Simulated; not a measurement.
## Single-point calculation of BSiH3O2

The run: single-point calculation of BSiH3O2. Method and program: RKS wB97M-V/def2-TZVPP.

The geometry comes from this level: PBE0-D4/def2-TZVP.

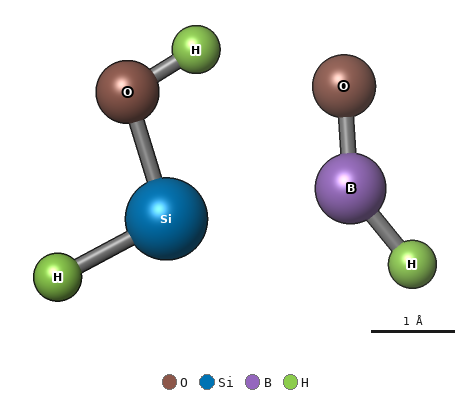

*The input geometry (ball-and-stick view, seen on its broad side).*

Bond lengths as drawn: B–H 1.19 Å, B–O 1.25 Å, H–O 0.99 Å, H–Si 1.51 Å and O–Si 1.61 Å.

**Input file**
```yaml
crystal:
  periodic: [false, false, false]
  atoms:
    - {symbol: O, position_ang: [-0.334724, -1.823923, -0.380596]}
    - {symbol: Si, position_ang: [-0.987789, -0.379377, -0.688257]}
    - {symbol: B, position_ang: [0.543378, 0.887844, 0.434536]}
    - {symbol: O, position_ang: [1.246115, -0.067441, 0.817287]}
    - {symbol: H, position_ang: [-2.188036, -0.773596, -1.516631]}
    - {symbol: H, position_ang: [0.426686, 2.072755, 0.459554]}
    - {symbol: H, position_ang: [0.463825, -1.626031, 0.164975]}
basis:
  gaussian: {orbitals: def2-TZVPP}
hamiltonian: {xc: {name: wB97M-V}}
```

Machine: 2 threads of Arm Neoverse V2, 23 GiB of memory available, shared host.

Run as:
```bash
dft run in.yaml --threads 2 --pin off --events-out ev --progress --plain --max-ram 4352MiB
```

**What the program printed**
```
Functional definition: wB97M-V
  name "wB97M-V"
  cite "Mardirossian & Head-Gordon, J. Chem. Phys. 144, 214110 (2016) doi:10.1063/1.4952647"
  cite "Becke, J. Chem. Phys. 107, 8554 (1997) doi:10.1063/1.475007"
  cite "Vydrov & Van Voorhis, J. Chem. Phys. 133, 244103 (2010) doi:10.1063/1.3521275"
  # Of w^i u^j: cxij and so on, Table III.
  parameter omega = 0.3/bohr
  parameter cx = 0.15
  parameter cx01 = 1.007
  parameter cx10 = 0.259
  parameter css00 = 0.443
  parameter css04 = -1.437
  parameter css10 = -4.535
  parameter css20 = -3.390
  parameter css43 = 4.278
  parameter cos00 = 1.000
  parameter cos10 = 1.358
  parameter cos20 = 2.924
  parameter cos21 = -8.812
  parameter cos60 = -1.390
  parameter cos61 = 9.142
  parameter b = 6.0
  parameter c = 0.01
  gx(w, u) = 1 - cx + cx01*u + cx10*w
  gss(w, u) = css00 + css04*u^4 + css10*w + css20*w^2 + css43*w^4*u^3
  gos(w, u) = cos00 + cos10*w + (cos20 + cos21*u)*w^2 + (cos60 + cos61*u)*w^6
  exchange = spin_sum(e_x_unif_sr(omega)*gx(b97_w, b97_u_x)) + cx*exact_x_sr(omega) + exact_x_lr(omega)
  correlation = spin_sum(e_c_pw_mod_same_spin*gss(b97_w, b97_u_same))
      + integral(e_c_pw_mod_opposite_spin*gos(b97_w_opposite, b97_u_opposite)) + vv10(b, c)
939 factors; their error is unknown
215 factors; integrals over basis functions are off by at most 1.3e-5 eV
mean field evaluation 1: about -12688.5942 eV, gradient 7.1e1 eV
mean field evaluation 2: about -12674.1944 eV, gradient 1.1e2 eV
mean field evaluation 4: about -12697.6225 eV, gradient 7.2e0 eV
mean field evaluation 8: about -12697.7096 eV, gradient 6.3e-2 eV
mean field evaluation 16: about -12697.7159 eV, gradient 5.1e-5 eV
mean field -12697.71589150 eV, -466.6324521918 hartree, gradient 5.1e-5 eV, S^2 0.000000; 0 other end points of the search recorded, 0 dependent functions left out
reference -12697.71593986 eV, -466.6324539690 hartree; 19, 19 occupied and 158, 158 virtual orbitals, 939 factors
Total energy: -12697.71593986 eV, -466.6324539690 hartree
```

**Key numbers**

| quantity | value |
| --- | --- |
| outcome | converged |
| total energy | −12697.7159 eV |
| SCF solution under orbital rotations | stable |
| wall time | 8 s (CPU time 15 s) |
| peak memory | 0.43 GiB |
